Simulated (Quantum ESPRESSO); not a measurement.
# Atoms in NiS

NiS in the hexagonal space group P6₃/mmc, with a = 3.404 Å and c = 5.080 Å. Cell and atoms were relaxed with PBEsol in Quantum ESPRESSO.

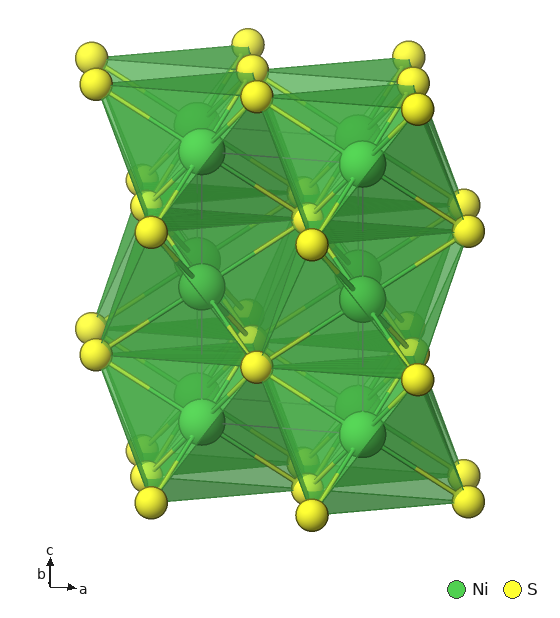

The Ni atoms sit inside the shaded polyhedra. The frame is the conventional cell. Atoms beyond the cell are drawn where they complete the neighbours of those inside.

Around each Ni lie six S, at the corners of an octahedron, 2.34 Å away. The NiS₆ octahedra share faces, edges and corners with one another. Each S is bound to six Ni. Taken together, the bonds run through the whole crystal in three dimensions.

With 2 formula units in a cell of 51.0 Å³ the density is 5.91 g/cm³.

Cost of the run (Quantum ESPRESSO's pw.x, cell relaxation, PBEsol, spin-polarised, NiS, 4 atoms, k-mesh 15×15×8, cutoff 612.3 eV): 9.7 min of wall time on 8 MPI ranks of Arm Neoverse V2, shared host.

[This study's Quantum ESPRESSO runs used version 7.5.]
